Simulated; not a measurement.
# P_O in MgO (Fm-3m), charge +1, part 2 of 2

How does the lattice of MgO (Fm-3m) respond to P_O at charge +1, and which states lie at the filling edge? The model is a cell of 54 host atoms with 1 O taken out and 1 P put in.

Plane-wave PAW DFT, r2SCAN; relaxation and single points of a defect supercell at fixed charge in a uniform background.

So far: Set-up; Relaxing the atoms, r2SCAN.

## 2. Relaxing the atoms, r2SCAN (continued)

Level of this step: plane-wave PAW DFT, r2SCAN; relaxation of all atoms of a defect supercell at fixed charge in a uniform background; PAW set soft_1.

The steps of the relaxation:

```
step  energy less that of the first step (eV)  largest force component (eV/Å)
   1                                   0.0000                          7.1099
   2                                  -3.9749                          1.8269
   3                                  -3.8114                          1.0762
   4                                  -4.6107                          0.2118
   5                                  -4.6242                          0.1325
   6                                  -4.6330                          0.0145
   7                                  -4.6330                          0.0145
```

Relaxation step 3 was tried and not accepted.

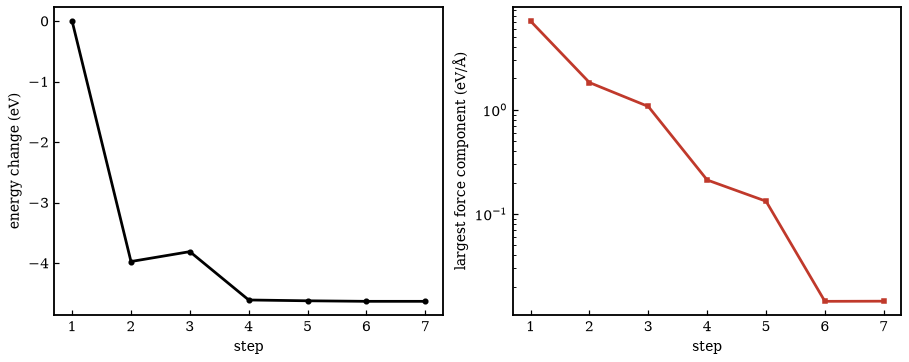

Energy and largest force along the relaxation.

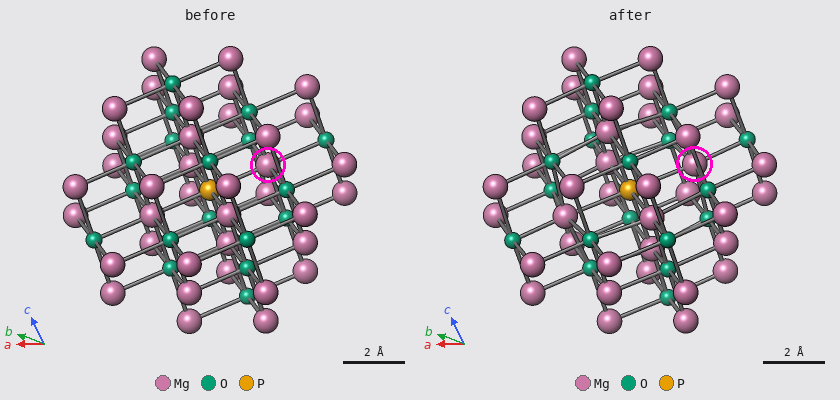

Before and after: the atoms that start within 5 Å of the centre. Mg29, which moves most, is ringed if it is among them.

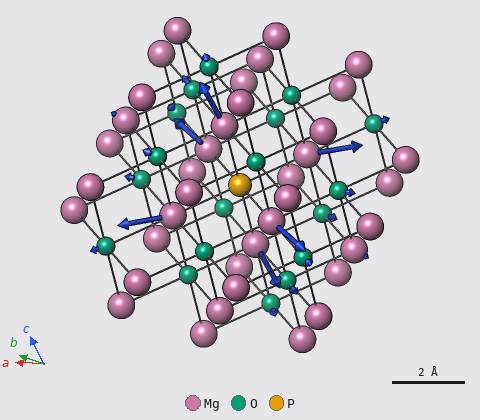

Displacements in the relaxation from the typed sites near the centre, exaggerated, the mean shift taken out; the longest in the cell stands for 0.23 Å.

The atoms that moved most (Å, from the sites as typed, ahead of the random displacement, the mean shift of all atoms taken out):

```
atom      dx      dy      dz  length
Mg29  -0.042  -0.041  -0.221   0.229
Mg35   0.221   0.039   0.040   0.228
Mg45  -0.220  -0.040  -0.040   0.228
Mg47   0.040   0.220   0.041   0.227
Mg33  -0.040  -0.220  -0.039   0.227
Mg51   0.039   0.039   0.221   0.227
 O22  -0.036  -0.009  -0.036   0.052
 O34   0.036   0.009   0.036   0.052
```

The largest force component ends at 0.0145 eV/Å, within the tolerance of 0.02 eV/Å. The energy fell by 4.63 eV, counted from the randomly displaced start.

Neighbours of P28 at the end:

```
atom  distance (Å)
Mg47         2.324
Mg29         2.325
Mg35         2.325
Mg33         2.325
Mg45         2.325
Mg51         2.326
 O24         2.973
 O16         2.973
 O12         2.973
 O32         2.973
 O40         2.974
 O44         2.974
 O30         3.025
 O10         3.025
 O22         3.026
 O26         3.026
```

## 3. Levels and charges at this geometry

Defect states can disperse in a cell of this size, so the energy is taken again at a 2×2×2 shifted mesh, on the relaxed structure. This run also reports how far each state near the gap is spread, and the spin density at the nuclei.

The sampling is now a 2×2×2 shifted mesh.

File qp1_M2.point/input.yaml:

```yaml
crystal:
  checkpoint: "../qp1_M2.relax.run"
  host: checkpoint
total_charge: 1
basis:
  ecutwfc: 500
  xc_grid: 2
hamiltonian:
  xc: r2scan
  pseudopotentials: { kind: paw, paw: { folder: soft_1 } }
kpoints:
  mp_grid: { grid: [2, 2, 2], shift: [0.5, 0.5, 0.5] }
magnetization:
  spin_polarized: true
  initial_magnetization: 2
  spin_locking: { lock_magnetization: hard }
scf:
  occupations: { method: fermi_dirac, width: 0.01 }
  max_iter: 100
output:
  forces: true
  eigenvalues: true
  charged_corrections:
    epsilon: 3.24
    static_epsilon: 10.37
    defect_position: [0.5, 0.5, 0.5]
  eigenstates: { localisation: true }
  populations: true
  efg: {}
checkpoint:
  read: "../qp1_M2.relax.run"
  write: "../qp1_M2.point.run"
  compress: false
  write_wavefunctions: false
  write_every: 100000
```

Started as:

```console
$ dft run input.yaml --threads 4 --pin off --max-ram 7536MiB --backend cpu --events-out ev --progress --plain --runs-dir out
```

Numbers of over 12 decimals in the logs are rounded to 6 here.

What it wrote:

```text
[...]
crystal.checkpoint: the structure is that of <dir>, a `relax` run, at its step 7: its result, under r2scan at a charge of 1 e; 54 atoms read, 0 with a starting moment; crystal.structure_sha256 for this input is
[...]
Crystal: 54 atoms, lattice volume = 502.776 Å³
Basis set: ecut = 500 eV, 12675 PW (Γ), exchange–correlation on 144×144×144 points (8 copies of the dense FFT grid, shifted against one another)
Bands: 270, of which v1, the nominal top of the filled ones, is band 215 counted from 1 (214 counted from 0)
Symmetry: 1 space group operations
[...]
k-points: 4 of 8 (time reversal used)
[...]
Stability of the state it starts from, as read at its close in the collinear treatment: not read, because the mixer in use, unlike msr1, does not test its closes by its own steps (another_mixer); its run was given moments
Starting moments: Σ|m| = 2 μB on 54 of 54 sites; this step starts from the density that it was given
[...]
SCF iter  10: F=-67646.897681 eV  HF=-67646.897681 eV  |F-HF|=9.31e-10  |Δ(HF+E_count)|=   1.04e-7  Δρ=1.08e-6 (↑1.08e-6 ↓1.04e-6)  dr2=1.85e-8  dr2_τ=2.45e-10  dr2_m=4.70e-10  M=2.000 μB ∫|m|=2.190 μB  ethr=2.33e-11  ⟨swp⟩=8.4  Hψ=8619  notcnv=0
SCF 1 converged in 10 iterations: F = -67646.897681 eV  dr2 = 1.85e-8
[...]
this state was not tested for a lower state beside it, because the mixer in use, unlike msr1, does not test its closes by its own steps (another_mixer; see scf.mixing.algorithm and scf.lower_state_search)
SCF converged after 10 iterations
Magnetization: 2.0000 μB (216.0000 up, 214.0000 down)
Absolute magnetization: 2.1817 μB (∫|ρ↑−ρ↓|, with the PAW one-centre terms)
[...]
Per-site moments (μB) at R_I (Å): [(-2.5455840157515843e-5, 0.848535), (0.00316533, 0.864158), (0.000928952, 0.861774), [... 51 left out ...]
Free energy (F): -67646.897681 eV
[...]
Internal energy: -67646.897681 eV  (E = F + TS)
E sigma→0 (E₀):  -67646.897681 eV
Fermi energy:    9.381357 (↑ 11.501781, ↓ 9.381357) eV
[...]
--- Forces (eV/Å), atoms counted from 1 ---
  atom   1  Mg     0.00376479    -0.00303645     0.00893697
  atom   2  O      0.00909159     0.00357199     0.00572466
  [... 21 atoms left out ...]
  atom  24  O      0.00461255    -0.06937569     0.06168957
  [... 3 atoms left out ...]
  atom  28  P     -0.00277301    -0.00526965     0.00613612
  atom  29  Mg     0.05413458     0.05148528    -0.04083002
  [... 3 atoms left out ...]
  atom  33  Mg     0.04633802    -0.03646297     0.04162406
  [... 1 atom left out ...]
  atom  35  Mg     0.03503723    -0.03601680    -0.04496490
  [... 4 atoms left out ...]
  atom  40  O      0.06302730    -0.06075037     0.00249016
  [... 3 atoms left out ...]
  atom  44  O      0.05672198    -0.00799658    -0.06111186
  atom  45  Mg    -0.03759004     0.04609515     0.04820103
  [... 1 atom left out ...]
  atom  47  Mg    -0.04496187     0.05178588    -0.04871662
  [... 3 atoms left out ...]
  atom  51  Mg    -0.03739062    -0.03858226     0.03163875
  [... 3 atoms left out ...]
  max |Σ_I F_I| component: 1.44e-2 eV/Å
--- PAW observables at the nuclei: V_zz in 10²¹ V/m², potentials from the cell's mean, atoms counted from 1 ---
  [... 46 lines on atoms farther from the defect left out ...]
  atom  24  O  V_zz =    -1.383435   η = 0.7710   by run symmetry: allowed
            electrostatic potential = -624.384678 V   contact ρ = 2153.933069 e/Å³   contact ρ_s (e/Å³): all electrons +0.301266, valence +0.434301
  [... 6 lines on atoms farther from the defect left out ...]
  atom  28  P  V_zz =   -20.802375   η = 0.0003   by run symmetry: allowed
[...]
atom  29  Mg V_zz =    -1.531686   η = 0.0088   by run symmetry: allowed
[...]
atom  33  Mg V_zz =    -1.517464   η = 0.0052   by run symmetry: allowed
[...]
atom  35  Mg V_zz =    -1.522269   η = 0.0042   by run symmetry: allowed
[...]
atom  40  O  V_zz =    -1.376704   η = 0.7681   by run symmetry: allowed
[...]
atom  44  O  V_zz =    -1.376205   η = 0.7653   by run symmetry: allowed
[...]
atom  45  Mg V_zz =    -1.520926   η = 0.0087   by run symmetry: allowed
[...]
atom  47  Mg V_zz =    -1.519189   η = 0.0062   by run symmetry: allowed
[...]
atom  51  Mg V_zz =    -1.514150   η = 0.0023   by run symmetry: allowed
[...]
--- Charged-cell corrections in eV (Makov–Payne, q = +1.000 e, ε = 3.240 of the electrons, 10.370 with the ions) ---
[...]
E_corr1          = +0.807157  (monopole, q²α_M/2εL)
  F Makov-Payne    = n/a  (the rows are of the electrons' constant alone; dft place-levels tells what screens the charge)
[...]
--- Band table (eV; the first three rows and the last of 8) ---
[...]
[... further k-points left out ...]
--- Löwdin populations: 54 sites ---
  site symbol       q [e]    m [muB]
     0     Mg      8.4187     0.0000
     1      O      7.4173     0.0035
  [... 21 atoms left out ...]
    23      O      7.3777     0.0781
  [... 3 atoms left out ...]
    27      P      6.0214     1.4188
    28     Mg      8.4365    -0.0033
  [... 3 atoms left out ...]
    32     Mg      8.4364    -0.0033
  [... 1 atom left out ...]
    34     Mg      8.4365    -0.0033
  [... 4 atoms left out ...]
    39      O      7.3780     0.0777
  [... 3 atoms left out ...]
    43      O      7.3780     0.0776
    44     Mg      8.4364    -0.0033
  [... 1 atom left out ...]
    46     Mg      8.4365    -0.0033
  [... 3 atoms left out ...]
    50     Mg      8.4364    -0.0033
  [... 3 atoms left out ...]
  spilling = 0.008443 (of n_electrons = 430.000000)
```

It took 2.7 min on 4 threads of Arm Neoverse V1, shared host; peak memory 3.8 GiB.

Reading the cycles: dr2 is the Hartree energy of the density residual (eV), the measure of convergence; HF is the Harris–Foulkes estimate of the energy, which meets the free energy F at convergence.

Under r2SCAN at a 2×2×2 shifted mesh the largest force component on this structure is 0.07 eV/Å.

From eigenstates.tsv, first k-point; energies on the run's zero. The participation number counts the atoms that a state is spread over, of 54; bands count from 0.

```
spin  band  energy (eV)  occupation  participation  largest share on  share
down   208        7.452        1.00           16.5               O24   0.09
down   209        7.548        1.00           20.9                O2   0.08
down   210        7.548        1.00           20.9               O54   0.08
down   211        7.752        1.00           26.4               O20   0.06
down   212        7.752        1.00           26.4                O4   0.06
down   213        9.051        1.00            4.3               P28   0.46
down   214       10.054        0.00            3.8               P28   0.49
down   215       10.055        0.00            3.8               P28   0.49
down   216       14.263        0.00           53.0                O6   0.02
down   217       16.044        0.00           52.1               P28   0.03
down   218       16.498        0.00           46.0               P28   0.05
  up   210        7.492        1.00           20.6               O54   0.09
  up   211        7.693        1.00           24.1                O4   0.06
  up   212        7.694        1.00           24.2                O8   0.06
  up   213        8.535        1.00            5.8               P28   0.36
  up   214        8.537        1.00            5.8               P28   0.36
  up   215        8.700        1.00            4.6               P28   0.44
  up   216       14.241        0.00           53.0                O6   0.02
  up   217       16.002        0.00           50.1               P28   0.04
  up   218       16.258        0.00           19.8               P28   0.17
  up   219       16.259        0.00           19.9               P28   0.17
  up   220       16.422        0.00           41.6               P28   0.07
```

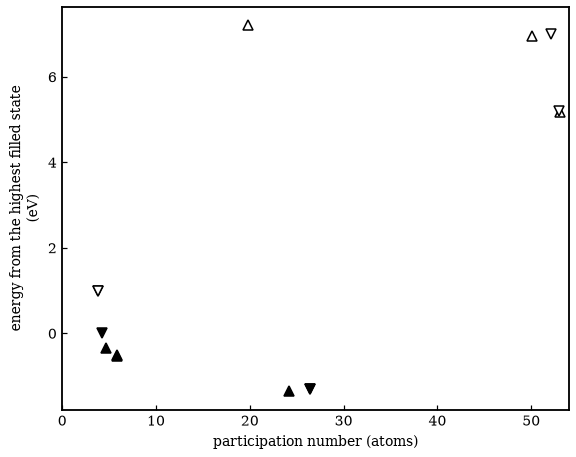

States next to the filling edge at the first k-point: energy against spread. Filled marks are occupied, open marks empty; triangles up and down are the spins.

Under r2SCAN at the first k-point of a 2×2×2 shifted mesh, the highest filled state is spin down, spread over 4 of 54 atoms, and the lowest empty one, 1.00 eV above it, is spin down, spread over 4 of 54 atoms.

Valence electrons by atom (Löwdin), nearest atoms first, with the excess over far atoms of the same element, which can also hold differences between inequivalent host sites (the log counts sites from 0):

```
atom  distance from the centre (Å)  electrons  excess
 P28                          0.00      6.021       -
Mg47                          2.32      8.436   0.005
Mg45                          2.32      8.436   0.005
Mg29                          2.32      8.436   0.005
Mg51                          2.33      8.436   0.005
Mg33                          2.33      8.436   0.005
Mg35                          2.33      8.436   0.005
 O40                          2.97      7.378  -0.044
```

The largest moments in the atoms' spheres: P28 0.71, O24 0.08, O12 0.08, O16 0.08, O32 0.08, O40 0.08 μB.

Contact couplings A = (2/3) μ0 ge μB gN μN ρs / (2S h), for each element's most abundant magnetic isotope:

```
atom  isotope  distance from the centre (Å)  contact spin density (e/Å³)  A (MHz)
 P28      31P                          0.00                        0.731     98.2
 O24      17O                          2.97                        0.301    -13.5
 O12      17O                          2.97                        0.301    -13.5
 O16      17O                          2.98                        0.301    -13.5
 O32      17O                          2.98                        0.300    -13.5
 O40      17O                          2.97                        0.300    -13.5
 O44      17O                          2.97                        0.300    -13.5
Mg47     25Mg                          2.32                        0.113     -2.3
Mg33     25Mg                          2.33                        0.111     -2.3
Mg45     25Mg                          2.32                        0.111     -2.3
```

From the caveats of place-levels on the r2SCAN run of this state at a 2×2×2 shifted mesh, each cut to its opening words:

- charge +1 (2 μB): its alignment with the host at atomic sites is doubtful: the cell is too small to show whether the defect's potential has decayed: take a larger one
- charge +1 (2 μB): flagged: stability check not made

## 4. Results

* charge: +1
* total moment: 2.00 μB, locked in the input
* energy gained in the first finished relaxation of this state as set up: 4.63 eV, from the randomly displaced start
* largest displacement from the ideal sites: 0.23 Å
* neighbours of P28: Mg 2.32, Mg 2.32, Mg 2.32, Mg 2.33, Mg 2.33, Mg 2.33 Å
* correction by place-levels, image charge and alignment (r2SCAN): 0.49 eV
* move of P28 off its site: 0.00 Å
* highest filled state at the first k-point: spin down, spread over 4 of 54 atoms
* lowest empty state at the first k-point: 1.00 eV above it, spin down, spread over 4 of 54 atoms
* largest moment in an atom's sphere: 0.71 μB on P28
* largest contact hyperfine coupling: 98 MHz (31P, P28)

**Reading.** At charge +1 the cell relaxes by 4.63 eV from its start (a figure that depends in part on that start) in its first finished relaxation; after the last one (r2SCAN) atoms stand up to 0.23 Å from the ideal sites; at the first k-point the highest filled state is spread over 4 of 54 atoms and the lowest empty one lies 1.00 eV above it. place-levels (r2SCAN) holds charge +1 at 2 μB (lowest) and 0 μB (0.47 eV over the lowest), and puts (+1/0) at 1.50 eV above the valence top, with a gap of 5.68 eV. The energy fell by 4.633 eV from the randomly displaced start; against the sites as typed, Mg29 ends farthest off, by 0.23 Å, once the mean shift is taken out. Against a neutral run at the same places, place-levels reads the difference in charge as narrow (1.05 Å where it is widest against the cell, wide from 1.26 Å); the carrier so read can be that of either run. Limits: the images are only 8.9 Å apart; r2SCAN makes the gap too small and tends to spread out bound carriers.

[Logs are printed without paths, hosts, clocks, repeated set-up lines and the standing remarks that a program may print on its own settings, such as how far it seeks lower states.]

[Hosts, paths, dates, database ids (printed as entryN), source tags and the programs' standing remarks are cut or masked in the printed files.]

[A defect's name tells the site on which it was built; relaxed atoms can leave that site.]

[For some hosts the program warned that the k-mesh of the response run may be too coarse for force constants and the static dielectric constant; such warnings are not shown here.]
